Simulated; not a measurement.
# How the atoms of LuPd₃ vibrate

LuPd₃, cubic, space group Pm3̄m (No. 221). The arrows show how the atoms move in two of the vibrations at the zone centre; half a period later all arrows turn round. Modes computed with LDA by linear response (a plane-wave cutoff of 420 eV and 12 × 12 × 12 k-points), at the computed lattice constants.

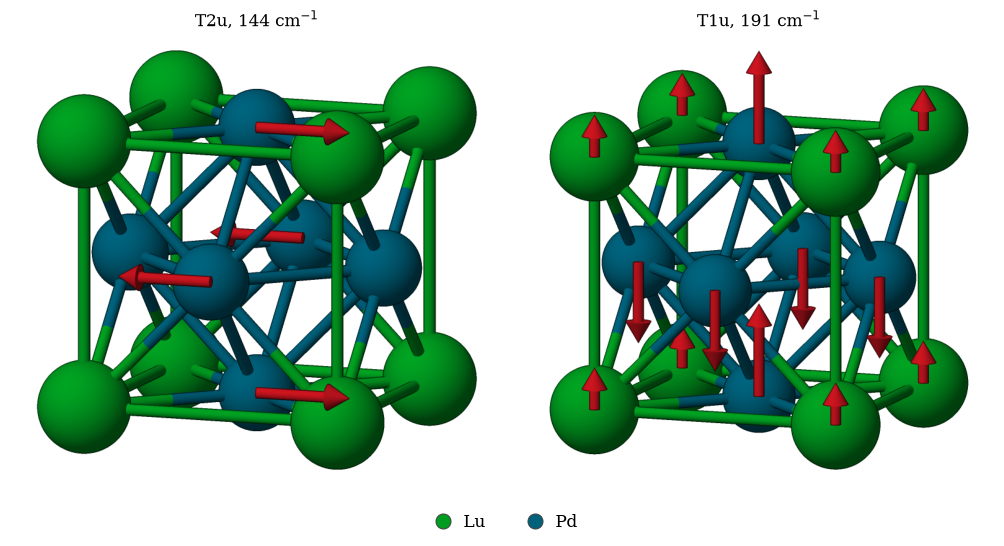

- The T2u mode at 144 cm⁻¹ is threefold, so the motion can also point elsewhere; in it the Lu atom stays at rest and the Pd atoms move.
- The T1u mode at 191 cm⁻¹ is threefold, so the motion can also point elsewhere; in it Pd has 88 % of the kinetic energy.

Run time: 73 s on 8 threads of Arm Neoverse V1, shared host (DFPT phonons, LDA, LuPd3, 4 atoms, k-mesh 12×12×12, cutoff 420 eV).
